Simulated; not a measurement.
# Atoms in Ta₃Sn

Ta₃Sn in the cubic space group Pm3̄n, a = 5.261 Å. The picture shows the structure after relaxing cell and atoms with PBEsol.

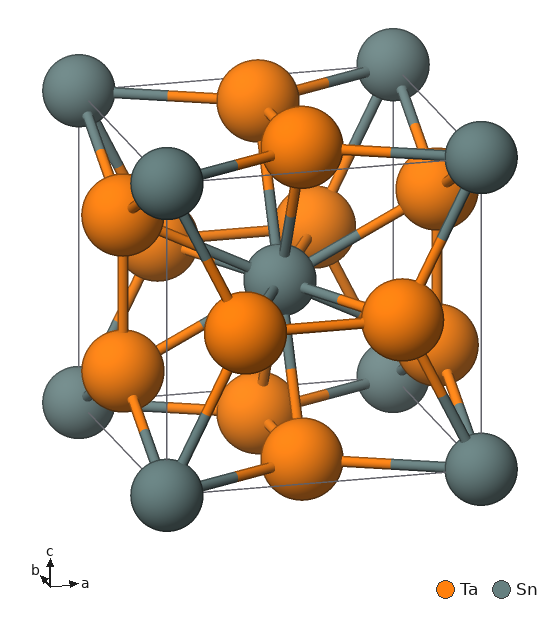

The picture shows more atoms than one cell owns: a corner is shared by eight cells, an edge by four and a face by two. That gives:

| element | place | drawn | share of each | atoms |
| --- | --- | --- | --- | --- |
| Ta | on a face | 12 | 1/2 | 6 |
| Sn | at a corner | 8 | 1/8 | 1 |
| Sn | inside | 1 | 1 | 1 |

So the cell holds 6 Ta and 2 Sn, which is two formula units of Ta₃Sn.

Its volume is 145.63 Å³ and the atoms in it weigh 1323.11 u, so the density is 1323.11 × 1.6605 / 145.63 = 15.09 g/cm³.

The run says nothing on whether this crystal structure is the stable one.

Run time: 26 s on 4 threads of Arm Neoverse N1, shared host (cell relaxation, PBEsol, Ta3Sn, 8 atoms, k-mesh 7×7×7, cutoff 420 eV).
